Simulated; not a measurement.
## Single-point calculation, with input and output: Si16N (part 1 of 2)

- system: Si16N (slab, 34 atoms in the cell)
- method: DFT PBE+D3(BJ), scalar-relativistic, plane waves, PAW, PAW set soft_1, no spin polarisation

The structure derives from a Materials Project entry. Figures and captions count atoms from 1; the log counts them from 0 in places.

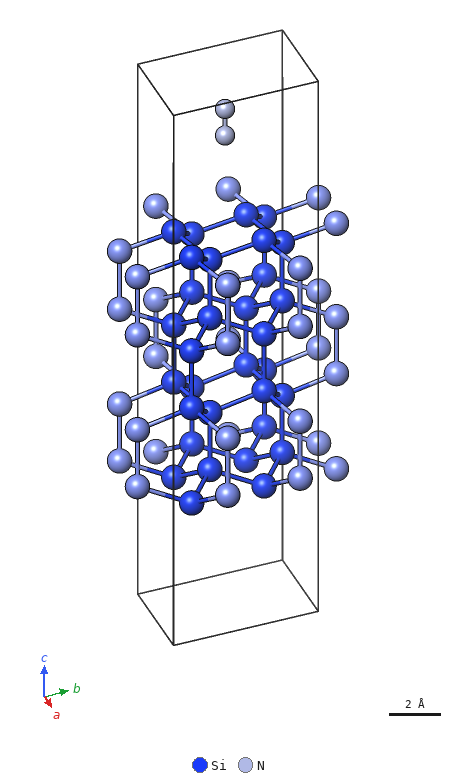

**Figure 1.** The structure (ball-and-stick view of the cell of the calculation, with the vacuum cut short, seen slightly off an axis; neighbours outside the cell are drawn fainter). An atom can appear more than once, as a periodic image.

Results in brief:

| quantity | value |
| --- | --- |
| outcome | converged |
| electrons treated | 138 |
| free energy | −21112.3484 eV |
| work function, top face | 4.72 eV |
| work function, bottom face | 4.82 eV |
| Fermi energy | 0.179 eV |
| gap on the k-point mesh | none (metallic) |
| work function (upper face) | 4.72 eV |
| largest force (length of the vector) | 0.672 eV/Å |
| hardware | 2 threads of AMD EPYC (Zen 5), 32 GiB of memory available, shared host |
| wall time | 74 s (CPU time 2.5 min) |
| peak memory | 3.3 GiB |

The program warns: the exchange-correlation potential is rough where the density is thin.

Input file:
```yaml
crystal:
  lattice:
    - [7.6310340353, 0.0, 0.0]
    - [-3.8155170176, 6.6086693317, 0.0]
    - [0.0, 0.0, 28.9874814887]
  atoms:
    - { symbol: Si, position: [0.3333333333, 0.1666666667, 0.1379906013] }
    - { symbol: Si, position: [0.3333333333, 0.6666666667, 0.1379906013] }
    - { symbol: Si, position: [0.8333333333, 0.1666666667, 0.1379906013] }
    - { symbol: Si, position: [0.8333333333, 0.6666666667, 0.1379906013] }
    - { symbol: Si, position: [0.1666666667, 0.3333333333, 0.1654736886] }
    - { symbol: Si, position: [0.1666666667, 0.8333333333, 0.1654736886] }
    - { symbol: Si, position: [0.6666666667, 0.3333333333, 0.1654736886] }
    - { symbol: Si, position: [0.6666666667, 0.8333333333, 0.1654736886] }
    - { symbol: Si, position: [0.1666666667, 0.3333333333, 0.2468813265] }
    - { symbol: Si, position: [0.1666666667, 0.8333333333, 0.2468813265] }
    - { symbol: Si, position: [0.6666666667, 0.3333333333, 0.2468813265] }
    - { symbol: Si, position: [0.6666666667, 0.8333333333, 0.2468813265] }
    - { symbol: Si, position: [0.3333333333, 0.1666666667, 0.2743644139] }
    - { symbol: Si, position: [0.3333333333, 0.6666666667, 0.2743644139] }
    - { symbol: Si, position: [0.8333333333, 0.1666666667, 0.2743644139] }
    - { symbol: Si, position: [0.8333333333, 0.6666666667, 0.2743644139] }
    - { symbol: Si, position: [0.3333333333, 0.1666666667, 0.3556303192] }
    - { symbol: Si, position: [0.3333333333, 0.6666666667, 0.3556303192] }
    - { symbol: Si, position: [0.8333333333, 0.1666666667, 0.3556303192] }
    - { symbol: Si, position: [0.8333333333, 0.6666666667, 0.3556303192] }
    - { symbol: Si, position: [0.1666666667, 0.3333333333, 0.382707011] }
    - { symbol: Si, position: [0.1666666667, 0.8333333333, 0.382707011] }
    - { symbol: Si, position: [0.6666666667, 0.3333333333, 0.382707011] }
    - { symbol: Si, position: [0.6666666667, 0.8333333333, 0.382707011] }
    - { symbol: Si, position: [0.1666666667, 0.3333333333, 0.4657581719] }
    - { symbol: Si, position: [0.1666666667, 0.8333333333, 0.4657581719] }
    - { symbol: Si, position: [0.6666666667, 0.3333333333, 0.4657581719] }
    - { symbol: Si, position: [0.6666666667, 0.8333333333, 0.4657581719] }
    - { symbol: Si, position: [0.3333333333, 0.1666666667, 0.4894347753] }
    - { symbol: Si, position: [0.3333333333, 0.6666666667, 0.4894347753] }
    - { symbol: Si, position: [0.8333333333, 0.1666666667, 0.4894347753] }
    - { symbol: Si, position: [0.8333333333, 0.6666666667, 0.4894347753] }
    - { symbol: "N", position: [0.4166666667, 0.5, 0.6170760815] }
    - { symbol: "N", position: [0.4166666667, 0.5, 0.6550234968] }
basis:
  ecutwfc: 420
kpoints:
  mp_grid: { grid: [6, 6, 1] }
hamiltonian:
  xc: pbe
  pseudopotentials: { kind: paw, paw: { folder: soft_1 } }
  dispersion: d3bj
scf:
  occupations: { method: gaussian, width: 0.05 }
output:
  forces: true
  eigenvalues: true
  write_density: true
  write_potential: true
  elf: true
  volumetric_format: npy
efield:
  axis: 3
  dipole_correction: true
  ramp_width: 0.04
```

Run as:
```bash
dft run input.yaml --threads 2 --pin off --max-ram 6144MiB --backend cpu --events-out ev --progress --plain --runs-dir out
```

The program's output:
```
Engine: dft, x86_64-unknown-linux-gnu
Pseudopotentials: kind: paw
Pseudopotential: Si, paw, valence charge 4, recommended cutoff 420 eV (normal), [file]
Pseudopotential: N, paw, valence charge 5, recommended cutoff 420 eV (normal), [file]
Functional definition: PBE
  parameter kappa = 0.804
  parameter beta = 0.06672455060314922
  exchange = pbe_x(kappa = kappa, mu = beta*pi^2/3)
  correlation = pbe_c(beta = beta)
Crystal: 34 atoms, lattice volume = 1461.867 Å³
Basis set: ecut = 420 eV, 28543 PW (Γ), exchange–correlation on 108×108×400 points (8 copies of the dense FFT grid, shifted against one another)
Bands: 103, of which v1, the nominal top of the filled ones, is band 69 counted from 1 (68 counted from 0)
Symmetry: 1 space group operations
Space group: P1 (ITA 1), of the structure as read, at distance tolerance 1.1e-4 Å
k-points: 20 of 36 (time reversal used)
Non-local potential: Si, projectors of the file, l = 0: 2, l = 1: 2, l = 2: 1
Non-local potential: N, projectors of the file, l = 0: 2, l = 1: 2, l = 2: 1
PAW form: soft (Blöchl's): semilocal exchange-correlation on the pseudo side does not see the compensation charge
PAW one-centre angular grid: Si, 110 points (default); XC on 64 Gauss nodes
PAW one-centre angular grid: N, 110 points (default); XC on 64 Gauss nodes
Initial wavefunctions: pseudopotential atomic-orbital guess
Functional: x = pbe(κ = 0.804, μ = 0.2195149727645171), c = pbe(β = 0.06672455060314922)
SCF iter   1: F=—  HF=-21116.867131 eV  |F-HF|=—  |Δ(HF+E_count)|=         —  Δρ=3.39e-2  dr2=2.12e1  ethr=3.10e-3  p=0.000 e·Å  D=5.35e-8 V/Å  ΔV_dip=-0.00 eV  dr2_dipole=1.95e0  V_vac-E_F(+/−)=6.34/6.34 eV  ⟨swp⟩=8.0  Hψ=11835  notcnv=0  defer=128
efield: sawtooth ramp at fractional position 0.8765 (placed from the atoms, in the widest stretch of the axis that holds none; the zero of the levels goes with the place), width 0.0400; the density the first Hamiltonian is built on has a dipole p = 0.000 e·Å; the dipole correction subtracts the counter field D = 5.35e-8 V/Å, which shifts the + side's vacuum level by -0.00 eV against the − side's; the planar-averaged density in the ramp window peaks in size at 2.3e-7 e/Å³
preconditioner: auto → LDOS  [metal: Δε(μ)=0.025 eV  Ē_g=7.811 eV  σ=0.050 eV  W_gap=0.27  n_scr=148 (ndim 8)  ℏωp=11.3 eV  f_vac=0.461  D(μ)=20.69/eV (n_scr^D=80)  β→1.0]
SCF iter   2: F=—  HF=-21113.010215 eV  |F-HF|=—  |Δ(HF+E_count)|=    3.86e0  Δρ=1.12e-2  dr2=5.14e0  ethr=3.10e-3  p=0.103 e·Å  D=1.28e-2 V/Å  ΔV_dip=-0.37 eV  dr2_dipole=5.64e-1  V_vac-E_F(+/−)=5.14/5.51 eV  ⟨swp⟩=3.0  Hψ=5021  notcnv=0  defer=510
SCF iter   3: F=—  HF=-21112.515334 eV  |F-HF|=—  |Δ(HF+E_count)|=   4.95e-1  Δρ=4.33e-3  dr2=1.04e0  ethr=3.10e-3  p=0.015 e·Å  D=1.91e-3 V/Å  ΔV_dip=-0.06 eV  dr2_dipole=4.06e-3  V_vac-E_F(+/−)=5.31/5.37 eV  ⟨swp⟩=2.7  Hψ=3952  notcnv=0  defer=515
SCF iter   4: F=—  HF=-21112.386753 eV  |F-HF|=—  |Δ(HF+E_count)|=   1.29e-1  Δρ=1.81e-3  dr2=3.46e-1  ethr=7.52e-4  p=0.055 e·Å  D=6.77e-3 V/Å  ΔV_dip=-0.20 eV  dr2_dipole=9.98e-3  V_vac-E_F(+/−)=4.94/5.14 eV  ⟨swp⟩=2.1  Hψ=3834  notcnv=0  defer=504
SCF iter   5: F=—  HF=-21112.356969 eV  |F-HF|=—  |Δ(HF+E_count)|=   2.98e-2  Δρ=1.25e-3  dr2=7.15e-2  ethr=2.51e-4  p=0.053 e·Å  D=6.60e-3 V/Å  ΔV_dip=-0.19 eV  dr2_dipole=7.41e-3  V_vac-E_F(+/−)=4.74/4.93 eV  ⟨swp⟩=2.6  Hψ=3270  notcnv=0  defer=504
SCF iter   6: F=—  HF=-21112.355439 eV  |F-HF|=—  |Δ(HF+E_count)|=   1.53e-3  Δρ=1.51e-3  dr2=4.50e-2  ethr=5.18e-5  p=0.027 e·Å  D=3.29e-3 V/Å  ΔV_dip=-0.10 eV  dr2_dipole=3.09e-4  V_vac-E_F(+/−)=4.76/4.86 eV  ⟨swp⟩=2.1  Hψ=3006  notcnv=0  defer=503
SCF iter   7: F=—  HF=-21112.348145 eV  |F-HF|=—  |Δ(HF+E_count)|=   7.29e-3  Δρ=2.47e-4  dr2=2.86e-3  ethr=3.26e-5  p=0.038 e·Å  D=4.69e-3 V/Å  ΔV_dip=-0.14 eV  dr2_dipole=8.44e-4  V_vac-E_F(+/−)=4.70/4.83 eV  ⟨swp⟩=2.0  Hψ=2147  notcnv=0  defer=503
SCF iter   8: F=—  HF=-21112.348781 eV  |F-HF|=—  |Δ(HF+E_count)|=   6.36e-4  Δρ=7.22e-5  dr2=3.25e-4  ethr=2.07e-6  p=0.032 e·Å  D=3.96e-3 V/Å  ΔV_dip=-0.11 eV  dr2_dipole=3.40e-5  V_vac-E_F(+/−)=4.70/4.82 eV  ⟨swp⟩=2.1  Hψ=2209  notcnv=0  defer=503
SCF iter   9: F=—  HF=-21112.348774 eV  |F-HF|=—  |Δ(HF+E_count)|=   6.79e-6  Δρ=2.90e-5  dr2=7.27e-5  ethr=2.36e-7  p=0.030 e·Å  D=3.69e-3 V/Å  ΔV_dip=-0.11 eV  dr2_dipole=1.73e-5  V_vac-E_F(+/−)=4.71/4.82 eV  ⟨swp⟩=2.0  Hψ=2684  notcnv=0  defer=503
SCF iter  10: F=—  HF=-21112.348380 eV  |F-HF|=—  |Δ(HF+E_count)|=   3.95e-4  Δρ=1.37e-5  dr2=1.34e-5  ethr=5.27e-8  p=0.029 e·Å  D=3.55e-3 V/Å  ΔV_dip=-0.10 eV  dr2_dipole=1.91e-6  V_vac-E_F(+/−)=4.71/4.82 eV  ⟨swp⟩=2.5  Hψ=2965  notcnv=0  defer=503
SCF iter  11: F=—  HF=-21112.348378 eV  |F-HF|=—  |Δ(HF+E_count)|=   1.47e-6  Δρ=6.14e-6  dr2=2.83e-6  ethr=9.73e-9  p=0.028 e·Å  D=3.49e-3 V/Å  ΔV_dip=-0.10 eV  dr2_dipole=5.98e-7  V_vac-E_F(+/−)=4.71/4.82 eV  ⟨swp⟩=2.0  Hψ=2701  notcnv=0  defer=503
SCF iter  12: F=—  HF=-21112.348378 eV  |F-HF|=—  |Δ(HF+E_count)|=   2.98e-8  Δρ=2.16e-6  dr2=2.06e-7  ethr=2.05e-9  p=0.028 e·Å  D=3.49e-3 V/Å  ΔV_dip=-0.10 eV  dr2_dipole=9.98e-9  V_vac-E_F(+/−)=4.72/4.82 eV  ⟨swp⟩=2.0  Hψ=2366  notcnv=0  defer=503
SCF iter  13: F=-21112.348379 eV  HF=-21112.348379 eV  |F-HF|=1.86e-8  |Δ(HF+E_count)|=   1.30e-7  Δρ=9.06e-7  dr2=2.69e-8  ethr=7.25e-11  p=0.028 e·Å  D=3.48e-3 V/Å  ΔV_dip=-0.10 eV  dr2_dipole=9.38e-11  V_vac-E_F(+/−)=4.72/4.82 eV  ⟨swp⟩=30.5  Hψ=24438  notcnv=0
SCF 1 converged in 13 iterations: F = -21112.348379 eV  dr2 = 2.69e-8
  greatest PAW one-centre occupation: 0.859 electrons in one spin orbital (limit 2), on the N atom at site 33 (counted from 0), in its partial waves of l = 0
```

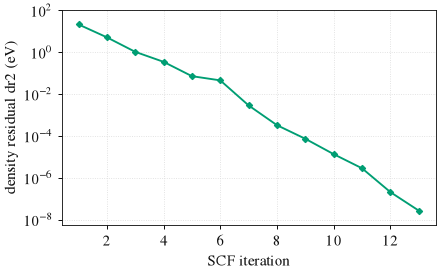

**Figure 2.** Convergence of the self-consistent field: density residual dr2 against the SCF iteration. The residual falls at every step.

```
WARN: The output density's exchange-correlation potential varies sharply where the density is thin. Do not read a vacuum level from v_tot or v_xc, or from such a field of the output density. On a cell that repeats whose density bears no net charge and no dipole along the vacuum's axis use v_es (v_loc + v_h of the components); under efield.dipole_correction with no amplitude use v_es + v_field, which holds any external_charges[].barrier, or the levels of the report's work_function block, which leave it out; under a non-zero efield.amplitude the vacuum is tilted and has no level; on a cell that repeats and bears such a dipole with no correction it is tilted too, and efield.dipole_correction with no amplitude gives each side of its ramp a level where efield: is served; in a cell that repeats whose density bears a net charge (total_charge, or a fill off its count) it is curved and has none; of a slab under crystal.periodic whose density bears no net charge use v_es, which has a level on each side, short of where the two are joined; of another it falls or rises all the way out and has none; of a slab beside external_charges read slab_vacuum_level instead, which it has where they leave it neutral. The grid or the basis barely resolves most such structure, and the values can differ between equally converged runs; as a rule a tighter scf.convergence.dr2_threshold does not remove it. Where the density itself ripples (under the LDA too) a higher basis.ecutwfc lessens it. The files hold the spikes' plane waves up to the density's cutoff. Files: v_tot_of_output_density and the like, and their columns of v_z.tsv (output.write_potential); v_xc_of_output_density and the like, and their columns of v_comp_z.tsv (output.write_potential_components). Measured: with its Gaussian average of σ = 0.25 Å subtracted twice, the exchange-correlation potential is over 0.1 eV at 918 of the grid points where the equally averaged density (valence and model cores) is under 1e-3 e/Å³, and 0.710 eV at the most among them, at an averaged density of 8.8e-4 e/Å³. The input density's (outcome.potential() and, of a run that writes arrays, v_tot and v_xc) is over 0.1 eV, so measured, at 917 points of its own thin density, 0.710 eV at the most. See output.write_potential in the manual, Limitations
SCF converged after 13 iterations
Free energy (F): -21112.348379 eV
Harris-Foulkes:  -21112.348379 eV  (|F-HF|=1.86e-8)
Internal energy: -21112.315163 eV  (E = F + TS)
E sigma→0 (E₀):  -21112.331771 eV
Entropy (-TS):   -0.033216 eV (-0.977 meV/atom)
Fermi energy:    0.179300 eV
Dipole field:    D = 0.003480 V/Å  (p = 0.028113 e·Å, saw-weighted, corrected)
Work function:   Φ+ = 4.7153 eV   Φ− = 4.8162 eV
Levels:          The Fermi level and band energies are counted from a zero that moves with the ramp; work functions are not
--- Per-component energies (eV) ---
  E_band       = -702.814673
  E_kinetic    = 1534.829116
  E_local      = -44297.253575  (includes V_loc(G=0)·N_el)
  E_nonlocal   = 806.548868
  E_hartree    = 21499.892095
  E_xc         = -1911.452755
  E_vxc        = -1658.403823  (∫ρ·V_xc dr)
  E_paw        = -16623.711512  (= ΣΔE_a)
  E_vpaw       = -89.132383  (= ΣTr[D̂ρ^β])
  E_aug_tail   = 0.002895  (compensation charges beyond the density's cutoff)
  E_efield     = 0.000049  (sawtooth field / dipole correction)
  E_vefield    = 0.813691  (∫n·V_field dr)
  E_ewald      = 17888.004932
  E_disp       = -9.175274  (pairwise vdW)
  E_smearing   = -0.033216  (= −TS)
  E_closure    = -0.000000  (closes the sum)
  Σ components = -21112.348379   (vs F -21112.348379, Δ=0.00e0)
```
